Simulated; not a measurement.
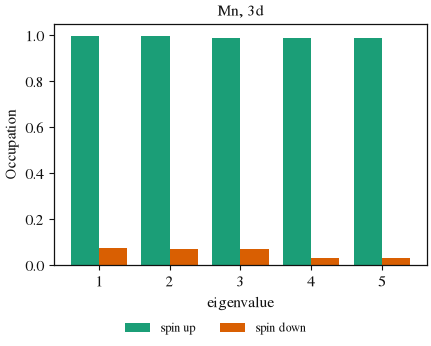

Eigenvalues of the local occupation matrix of the d shell (Löwdin-orthogonalised atomic projectors). System: MnO, space group P6_3mc, 4 atoms in the cell, MnO type. Method: DFT PBE+U, scalar-relativistic, plane waves, PAW, Ueff = 3.9 eV on Mn d, spin-polarised, 10×10×6 k mesh, 420 eV cutoff, Gaussian smearing of 0.05 eV.

Counting eigenvalues over 0.6 as filled, Mn has 5 filled d states (d⁵), 5 up and 0 down, high spin; the eigenvalues sum to 5.2. The small eigenvalues come from mixing with neighbours' orbitals.

A lower state was found for this cell. The cell is at 10 GPa in this functional. Open shells can settle in several states, and this one need not be the lowest.

A run of the calculation behind this (2 SCF iterations) took 8.3 min of wall time on 4 threads of Intel Xeon Platinum 8175M (Skylake/Cascade Lake). Shared host; development build.
